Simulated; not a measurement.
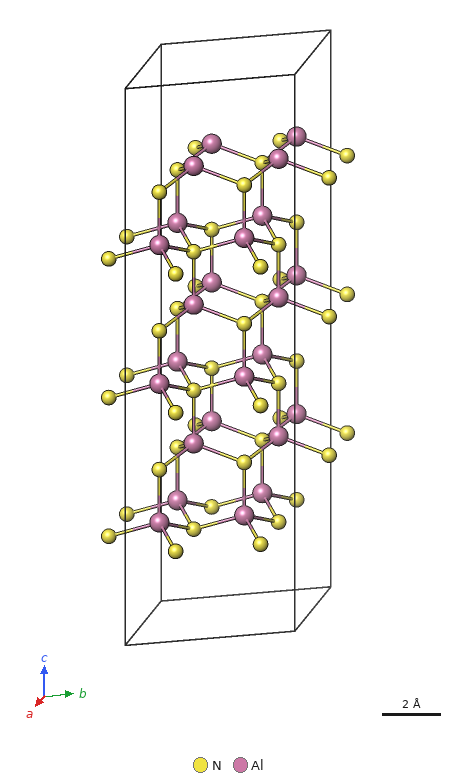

Figure 1. The structure (ball-and-stick view of the 2 × 2 repeat of the cell, with the vacuum cut short, seen slightly off an axis; bonded neighbours outside the cell are drawn too). An atom can appear more than once, as a periodic image. Near neighbours in the periodic cell (some may lie outside the picture): N has 3 Al at 1.90 Å; Al has 4 N at 1.90 to 1.91 Å; N has 4 Al at 1.90 to 1.91 Å; Al has 3 N at 1.90 Å.

AlN: single-point calculation

- system: AlN (slab, 12 atoms in the cell)
- method: DFT PBE, scalar-relativistic, plane waves, PAW, no spin polarisation

The structure derives from an entry of the Crystallography Open Database. It belongs to a series of runs on one base structure; here: preconditioner: none. Figures and captions count atoms from 1; the log counts them from 0 in places.

## Output
```
Engine: dft, x86_64-unknown-linux-gnu
Pseudopotentials: kind: paw
Pseudopotential: N, paw, valence charge 5, recommended cutoff 420 eV (normal), N.paw
Pseudopotential: Al, paw, valence charge 3, recommended cutoff 420 eV (normal), Al.paw
Functional definition: PBE
  parameter kappa = 0.804
  parameter beta = 0.06672455060314922
  exchange = pbe_x(kappa = kappa, mu = beta*pi^2/3)
  correlation = pbe_c(beta = beta)
Crystal: 12 atoms, lattice volume = 238.781 Å³
Basis set: ecut = 420 eV, 4643 PW (Γ), exchange–correlation on 48×48×384 points (8 copies of the dense FFT grid, shifted against one another)
Bands: 36, of which v1, the nominal top of the filled ones, is band 24 counted from 1 (23 counted from 0)
Symmetry: 6 space group operations
Space group: P3m1 (ITA 156), of the structure as read, at distance tolerance 6.2e-5 Å
k-points: 12 of 81 (time reversal used)
Non-local potential: N, projectors of the file, l = 0: 2, l = 1: 2, l = 2: 1
Non-local potential: Al, projectors of the file, l = 0: 2, l = 1: 2, l = 2: 1
PAW form: soft (Blöchl's): semilocal exchange-correlation on the pseudo side does not see the compensation charge
PAW one-centre angular grid: N, 110 points (default); XC on 64 Gauss nodes
PAW one-centre angular grid: Al, 110 points (default); XC on 64 Gauss nodes
Initial density: superposition of atomic densities (neutral atoms: chi_scale 0, normalization atom), corrected by the library's trained network
Initial wavefunctions: pseudopotential atomic-orbital guess
Functional: x = pbe(κ = 0.804, μ = 0.2195149727645171), c = pbe(β = 0.06672455060314922)
SCF iter   1: F=—  HF=-5541.682363 eV  |F-HF|=—  |Δ(HF+E_count)|=         —  Δρ=1.27e-2  dr2=1.11e1  ethr=1.77e-3  p=0.127 e·Å  D=9.62e-2 V/Å  ΔV_dip=-2.71 eV  dr2_dipole=1.20e1  V_vac-E_F(+/−)=4.51/7.21 eV  ⟨swp⟩=9.0  Hψ=2554  notcnv=0  defer=42
efield: sawtooth ramp at fractional position 0.9800 (placed from the atoms, in the widest stretch of the axis that holds none; the zero of the levels goes with the place), width 0.0400; the density the first Hamiltonian is built on has a dipole p = 0.127 e·Å; the dipole correction subtracts the counter field D = 9.62e-2 V/Å, which shifts the + side's vacuum level by -2.71 eV against the − side's; the planar-averaged density in the ramp window peaks in size at 7.0e-5 e/Å³
SCF iter   2: F=—  HF=-6790.223499 eV  |F-HF|=—  |Δ(HF+E_count)|=    1.25e3  Δρ=4.69e-1  dr2=4.02e4  ethr=1.77e-3  p=4.059 e·Å  D=3.08e0 V/Å  ΔV_dip=-86.55 eV  dr2_dipole=4.95e4  V_vac-E_F(+/−)=-17.63/68.92 eV  ⟨swp⟩=36.8  Hψ=14693  notcnv=0  defer=120  κ⁻¹=1.0e0(r=1)
SCF iter   3: F=—  HF=-5617.651844 eV  |F-HF|=—  |Δ(HF+E_count)|=    1.17e3  Δρ=1.98e-1  dr2=3.55e3  ethr=1.77e-3  p=0.438 e·Å  D=3.32e-1 V/Å  ΔV_dip=-9.35 eV  dr2_dipole=2.41e3  V_vac-E_F(+/−)=10.93/20.41 eV  ⟨swp⟩=20.8  Hψ=8105  notcnv=0  defer=79  κ⁻¹=1.2e-2(r=2)
SCF iter   4: F=—  HF=-5544.775472 eV  |F-HF|=—  |Δ(HF+E_count)|=    7.29e1  Δρ=5.78e-2  dr2=1.31e2  ethr=1.77e-3  p=0.146 e·Å  D=1.11e-1 V/Å  ΔV_dip=-3.11 eV  dr2_dipole=1.35e2  V_vac-E_F(+/−)=5.42/8.60 eV  ⟨swp⟩=15.4  Hψ=4562  notcnv=0  defer=61  κ⁻¹=8.3e-5(r=3)
SCF iter   5: F=—  HF=-5541.587067 eV  |F-HF|=—  |Δ(HF+E_count)|=    3.19e0  Δρ=1.23e-2  dr2=4.47e0  ethr=1.77e-3  p=0.109 e·Å  D=8.23e-2 V/Å  ΔV_dip=-2.32 eV  dr2_dipole=4.52e0  V_vac-E_F(+/−)=5.24/7.58 eV  ⟨swp⟩=7.3  Hψ=1141  notcnv=0  defer=66  κ⁻¹=4.7e-7(r=4)
SCF iter   6: F=—  HF=-5541.544685 eV  |F-HF|=—  |Δ(HF+E_count)|=   4.24e-2  Δρ=2.72e-3  dr2=1.11e-1  ethr=1.77e-3  p=0.128 e·Å  D=9.66e-2 V/Å  ΔV_dip=-2.72 eV  dr2_dipole=6.49e-2  V_vac-E_F(+/−)=4.79/7.52 eV  ⟨swp⟩=3.3  Hψ=672  notcnv=0  defer=61  κ⁻¹=8.0e-8(r=5)
SCF iter   7: F=—  HF=-5541.538883 eV  |F-HF|=—  |Δ(HF+E_count)|=   5.80e-3  Δρ=3.66e-3  dr2=3.00e-1  ethr=2.32e-4  p=0.128 e·Å  D=9.71e-2 V/Å  ΔV_dip=-2.73 eV  dr2_dipole=2.80e-1  V_vac-E_F(+/−)=4.84/7.58 eV  ⟨swp⟩=3.9  Hψ=706  notcnv=0  defer=63  κ⁻¹=1.7e-8(r=6)
SCF iter   8: F=—  HF=-5541.535565 eV  |F-HF|=—  |Δ(HF+E_count)|=   3.32e-3  Δρ=8.90e-4  dr2=4.49e-2  ethr=2.32e-4  p=0.135 e·Å  D=1.02e-1 V/Å  ΔV_dip=-2.87 eV  dr2_dipole=3.93e-2  V_vac-E_F(+/−)=4.66/7.54 eV  ⟨swp⟩=3.1  Hψ=468  notcnv=0  defer=63  κ⁻¹=1.2e-8(r=7)
SCF iter   9: F=—  HF=-5541.537099 eV  |F-HF|=—  |Δ(HF+E_count)|=   1.53e-3  Δρ=3.42e-3  dr2=5.08e-1  ethr=9.35e-5  p=0.136 e·Å  D=1.03e-1 V/Å  ΔV_dip=-2.90 eV  dr2_dipole=5.22e-1  V_vac-E_F(+/−)=4.63/7.54 eV  ⟨swp⟩=1.8  Hψ=472  notcnv=0  defer=59  κ⁻¹=3.4e-9(r=8)
SCF iter  10: F=—  HF=-5541.534947 eV  |F-HF|=—  |Δ(HF+E_count)|=   2.15e-3  Δρ=2.09e-3  dr2=1.64e-1  ethr=9.35e-5  p=0.138 e·Å  D=1.05e-1 V/Å  ΔV_dip=-2.95 eV  dr2_dipole=1.66e-1  V_vac-E_F(+/−)=4.58/7.54 eV  ⟨swp⟩=2.1  Hψ=456  notcnv=0  defer=60  κ⁻¹=4.8e-10(r=8)
SCF iter  11: F=—  HF=-5541.533987 eV  |F-HF|=—  |Δ(HF+E_count)|=   9.60e-4  Δρ=9.52e-4  dr2=2.68e-2  ethr=9.35e-5  p=0.141 e·Å  D=1.07e-1 V/Å  ΔV_dip=-3.00 eV  dr2_dipole=2.46e-2  V_vac-E_F(+/−)=4.53/7.54 eV  ⟨swp⟩=2.4  Hψ=413  notcnv=0  defer=60  κ⁻¹=3.9e-9(r=8)
SCF iter  12: F=—  HF=-5541.533555 eV  |F-HF|=—  |Δ(HF+E_count)|=   4.32e-4  Δρ=6.91e-4  dr2=2.66e-2  ethr=5.58e-5  p=0.146 e·Å  D=1.11e-1 V/Å  ΔV_dip=-3.12 eV  dr2_dipole=2.84e-2  V_vac-E_F(+/−)=4.41/7.53 eV  ⟨swp⟩=3.5  Hψ=503  notcnv=0  defer=64  κ⁻¹=8.3e-8(r=8)
SCF iter  13: F=—  HF=-5541.533574 eV  |F-HF|=—  |Δ(HF+E_count)|=   1.91e-5  Δρ=2.50e-4  dr2=2.65e-3  ethr=5.54e-5  p=0.146 e·Å  D=1.11e-1 V/Å  ΔV_dip=-3.12 eV  dr2_dipole=2.86e-3  V_vac-E_F(+/−)=4.40/7.52 eV  ⟨swp⟩=1.8  Hψ=415  notcnv=0  defer=60  κ⁻¹=1.1e-6(r=8)
SCF iter  14: F=—  HF=-5541.533604 eV  |F-HF|=—  |Δ(HF+E_count)|=   2.99e-5  Δρ=1.37e-4  dr2=1.19e-3  ethr=5.53e-6  p=0.147 e·Å  D=1.11e-1 V/Å  ΔV_dip=-3.12 eV  dr2_dipole=1.24e-3  V_vac-E_F(+/−)=4.40/7.52 eV  ⟨swp⟩=1.5  Hψ=380  notcnv=0  defer=58  κ⁻¹=1.1e-6(r=8)
SCF iter  15: F=—  HF=-5541.533605 eV  |F-HF|=—  |Δ(HF+E_count)|=   1.92e-6  Δρ=2.44e-5  dr2=8.25e-6  ethr=2.49e-6  p=0.147 e·Å  D=1.11e-1 V/Å  ΔV_dip=-3.13 eV  dr2_dipole=3.00e-6  V_vac-E_F(+/−)=4.40/7.52 eV  ⟨swp⟩=1.0  Hψ=374  notcnv=0  defer=58  κ⁻¹=5.4e-7(r=8)
SCF iter  16: F=—  HF=-5541.533613 eV  |F-HF|=—  |Δ(HF+E_count)|=   7.19e-6  Δρ=1.78e-5  dr2=1.72e-5  ethr=1.72e-8  p=0.147 e·Å  D=1.11e-1 V/Å  ΔV_dip=-3.13 eV  dr2_dipole=1.62e-5  V_vac-E_F(+/−)=4.39/7.52 eV  ⟨swp⟩=2.4  Hψ=630  notcnv=0  defer=58  κ⁻¹=3.2e-7(r=8)
SCF iter  17: F=—  HF=-5541.533613 eV  |F-HF|=—  |Δ(HF+E_count)|=   1.14e-7  Δρ=1.40e-5  dr2=6.89e-6  ethr=1.72e-8  p=0.147 e·Å  D=1.11e-1 V/Å  ΔV_dip=-3.13 eV  dr2_dipole=7.24e-6  V_vac-E_F(+/−)=4.40/7.52 eV  ⟨swp⟩=1.6  Hψ=451  notcnv=0  defer=58  κ⁻¹=9.8e-7(r=8)
SCF iter  18: F=—  HF=-5541.533613 eV  |F-HF|=—  |Δ(HF+E_count)|=   2.12e-8  Δρ=7.35e-6  dr2=3.53e-7  ethr=1.44e-8  p=0.147 e·Å  D=1.11e-1 V/Å  ΔV_dip=-3.13 eV  dr2_dipole=5.12e-9  V_vac-E_F(+/−)=4.39/7.52 eV  ⟨swp⟩=1.0  Hψ=384  notcnv=0  defer=58  κ⁻¹=3.4e-7(r=8)
SCF iter  19: F=—  HF=-5541.533612 eV  |F-HF|=—  |Δ(HF+E_count)|=   7.25e-8  Δρ=2.08e-6  dr2=1.53e-7  ethr=7.35e-10  p=0.147 e·Å  D=1.11e-1 V/Å  ΔV_dip=-3.13 eV  dr2_dipole=1.58e-7  V_vac-E_F(+/−)=4.39/7.52 eV  ⟨swp⟩=2.7  Hψ=642  notcnv=0  defer=58  κ⁻¹=6.9e-8(r=8)
SCF iter  20: F=-5541.533612 eV  HF=-5541.533612 eV  |F-HF|=1.25e-8  |Δ(HF+E_count)|=  6.57e-10  Δρ=1.18e-6  dr2=1.24e-8  ethr=2.08e-10  p=0.147 e·Å  D=1.11e-1 V/Å  ΔV_dip=-3.13 eV  dr2_dipole=1.26e-9  V_vac-E_F(+/−)=4.39/7.52 eV  ⟨swp⟩=30.4  Hψ=4745  notcnv=0
SCF 1 converged in 20 iterations: F = -5541.533612 eV  dr2 = 1.24e-8
  greatest PAW one-centre occupation: 0.801 electrons in one spin orbital (limit 2), on the N atom at site 0 (counted from 0), in its partial waves of l = 0
```

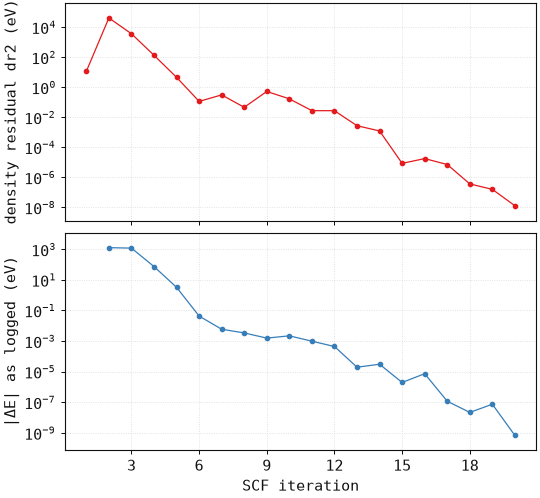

Figure 2. Convergence of the self-consistent field: density residual dr2 and size of the energy change against the SCF iteration. The residual falls unevenly and jumps up by a factor of two or more 4 times on the way down.

```
SCF converged after 20 iterations
Stability not checked: this state was not tested for a lower state beside it, because the mixer in use, unlike msr1, does not test its closes by its own steps (another_mixer; see scf.mixing.algorithm and scf.lower_state_search)
Free energy (F): -5541.533612 eV
Harris-Foulkes:  -5541.533612 eV  (|F-HF|=1.25e-8)
Internal energy: -5541.520481 eV  (E = F + TS)
E sigma→0 (E₀):  -5541.527047 eV
Entropy (-TS):   -0.013131 eV (-1.094 meV/atom)
Fermi energy:    1.871023 eV
Dipole field:    D = 0.111196 V/Å  (p = 0.146733 e·Å, saw-weighted, corrected)
Work function:   Φ+ = 4.3940 eV   Φ− = 7.5231 eV
Levels:          The Fermi level and band energies are counted from a zero that moves with the ramp; work functions are not
--- Per-component energies (eV) ---
  E_band       = -229.350653
  E_kinetic    = 944.359272
  E_local      = -26606.370922  (includes V_loc(G=0)·N_el)
  E_nonlocal   = 332.398295
  E_hartree    = 12939.384913
  E_xc         = -605.939253
  E_vxc        = -640.998649  (∫ρ·V_xc dr)
  E_paw        = -3569.337994  (= ΣΔE_a)
  E_vpaw       = -137.917452  (= ΣTr[D̂ρ^β])
  E_aug_tail   = 0.000577  (compensation charges beyond the density's cutoff)
  E_efield     = 0.008158  (sawtooth field / dipole correction)
  E_vefield    = 0.412897  (∫n·V_field dr)
  E_ewald      = 11023.976471
  E_smearing   = -0.013131  (= −TS)
  E_closure    = 0.000000  (closes the sum)
  Σ components = -5541.533612   (vs F -5541.533612, Δ=0.00e0)
--- Forces (eV/Å), atoms counted from 1 ---
  atom   1  N      0.00000000    -0.00000000     1.81814276
  atom   2  Al    -0.00000000     0.00000000    -2.09019306
  atom   3  N      0.00000000    -0.00000000     0.82375259
  atom   4  Al     0.00000000     0.00000000    -0.76050363
  atom   5  N      0.00000000    -0.00000000     0.66291157
  atom   6  Al     0.00000000     0.00000000    -0.66628939
  atom   7  N      0.00000000    -0.00000000     0.65138574
  atom   8  Al     0.00000000    -0.00000000    -0.65570489
  atom   9  N      0.00000000    -0.00000000     0.62385578
  atom  10  Al     0.00000000     0.00000000    -0.81597552
  atom  11  N      0.00000000    -0.00000000     0.37205225
  atom  12  Al     0.00000000    -0.00000000     0.03649628
  max |Σ_I F_I| component: 6.95e-5 eV/Å
--- Stress (GPa, compression-positive) ---
       -0.741508      -0.000000       0.000000
       -0.000000      -0.741508      -0.000000
        0.000000      -0.000000       0.240934
  P = ⅓ Tr σ = -0.4140 GPa (-4.140 kbar)
--- Band table (eV; the first three rows and the last of 12) ---
  k-point 0: bands = ["-15.6800", "-14.8443", "-14.1748", "-13.5306", "-12.7458", "-11.2000", "-6.1558", "-4.8304", "-3.5972", "-2.2469", "-1.8097", "-1.8097", "-1.1863", "-1.1863", "-0.7661", "-0.5912", "-0.5912", "0.0125", "0.0125", "0.6413", "0.6413", "0.8566", "1.3838", "1.9541", "1.9541", "4.2958", "5.1637", "5.8095", "6.2116", "6.4992", "7.2320", "7.9535", "8.4238", "9.4285", "9.6405", "10.0686"]
  k-point 1: bands = ["-15.5362", "-14.7096", "-14.0466", "-13.4073", "-12.6311", "-11.0894", "-5.9898", "-4.7241", "-3.6015", "-2.6294", "-2.1376", "-1.9511", "-1.7729", "-1.3043", "-1.2213", "-0.7425", "-0.7070", "-0.5081", "-0.1029", "0.0915", "0.5374", "1.0908", "1.2951", "1.6121", "1.8601", "4.7789", "5.6021", "6.2267", "6.5518", "6.9875", "7.7351", "8.0921", "8.7765", "8.8943", "9.3783", "9.5326"]
  k-point 2: bands = ["-15.1346", "-14.3394", "-13.6965", "-13.0705", "-12.3216", "-10.7921", "-5.5366", "-4.6591", "-4.0833", "-3.4857", "-2.9956", "-2.5928", "-2.2762", "-2.0553", "-1.6117", "-1.5867", "-1.1438", "-0.9819", "-0.4180", "-0.3758", "0.2879", "0.3134", "1.5089", "1.6330", "1.6994", "5.4071", "6.1246", "6.5910", "6.9546", "7.2986", "7.9552", "8.1187", "8.3601", "8.8178", "9.0007", "9.2584"]
  k-point 11: bands = ["-13.8095", "-13.2643", "-12.6690", "-12.0652", "-11.4496", "-9.9629", "-5.4850", "-5.3249", "-5.0698", "-4.4580", "-4.3821", "-3.8365", "-3.7603", "-3.1123", "-3.0911", "-2.9347", "-2.2733", "-2.2055", "-1.9351", "-1.3266", "-0.8492", "-0.7687", "0.1438", "1.9962", "3.4845", "4.2854", "5.6876", "6.6750", "7.1885", "7.4687", "7.8561", "8.2585", "8.2898", "8.8760", "9.3592", "9.4699"]
```

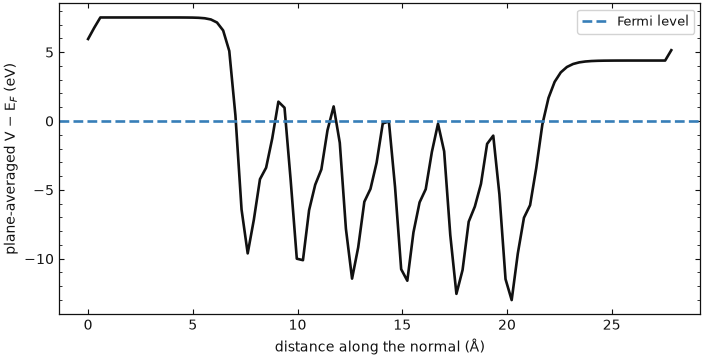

Figure 3. Plane average of the electrostatic potential energy of an electron across the cell, from the Fermi level. The vacuum level lies 4.39 eV above the Fermi level on the upper side and 7.52 eV on the lower.

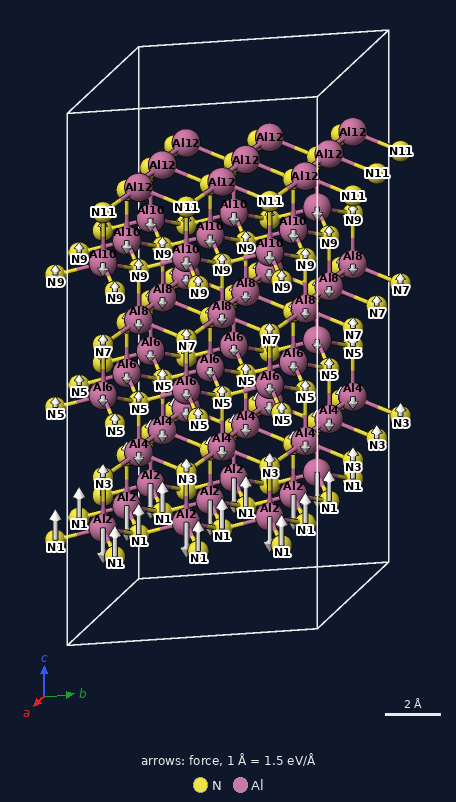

Figure 4. Forces on the atoms as white arrows (ball-and-stick view of the 3 × 3 repeat of the cell, with the vacuum cut short, seen slightly off an axis; bonded neighbours outside the cell are drawn too; atoms are numbered from 1 in the order of the input); the smallest are left out. The largest act on Al2 (2.09 eV/Å); N1 (1.82 eV/Å); N3 (0.82 eV/Å); Al10 (0.82 eV/Å), among others. The geometry is not a stationary point of this energy.

The run was set up as follows.

## Input file
```yaml
crystal:
  lattice:
    - [3.1302395629, 0.0, 0.0]
    - [-1.5651197815, 2.7108669814, 0.0]
    - [0.0, 0.0, 28.1393661353]
  atoms:
    - { symbol: "N", position: [0.3333333333, 0.6666666667, 0.266530524] }
    - { symbol: Al, position: [0.6666666667, 0.3333333333, 0.2876545605] }
    - { symbol: "N", position: [0.6666666667, 0.3333333333, 0.3556935071] }
    - { symbol: Al, position: [0.3333333333, 0.6666666667, 0.3768175436] }
    - { symbol: "N", position: [0.3333333333, 0.6666666667, 0.4448564902] }
    - { symbol: Al, position: [0.6666666667, 0.3333333333, 0.4659805267] }
    - { symbol: "N", position: [0.6666666667, 0.3333333333, 0.5340194733] }
    - { symbol: Al, position: [0.3333333333, 0.6666666667, 0.5551435098] }
    - { symbol: "N", position: [0.3333333333, 0.6666666667, 0.6231824564] }
    - { symbol: Al, position: [0.6666666667, 0.3333333333, 0.6443064929] }
    - { symbol: "N", position: [0.6666666667, 0.3333333333, 0.7123454395] }
    - { symbol: Al, position: [0.3333333333, 0.6666666667, 0.733469476] }
basis:
  ecutwfc: 420
kpoints:
  mp_grid: { grid: [9, 9, 1] }
hamiltonian:
  xc: pbe
scf:
  occupations: { method: gaussian, width: 0.05 }
  mixing: { preconditioner: none, beta: 0.7 }
  max_iter: 80
output:
  forces: true
  stress: true
  eigenvalues: true
efield:
  axis: 3
  dipole_correction: true
  ramp_width: 0.04
```

Launched with:
```bash
dft run input.yaml --threads 1 --pin off --max-ram 2560MiB --backend cpu --events-out ev --progress --plain --runs-dir out
```

## Results in brief

- outcome: converged
- electrons treated: 48
- free energy: −5541.5336 eV
- work function, top face: 4.39 eV
- work function, bottom face: 7.52 eV
- Fermi energy: 1.871 eV
- gap on the k-point mesh: none (metallic)
- work function (upper face): 4.39 eV
- largest force (length of the vector): 2.090 eV/Å
- hardware: 1 thread of Oxide Virtual Turin-like (Zen 5), 32 GiB of memory available, shared host
- wall time: 12 s
- peak memory: 0.46 GiB
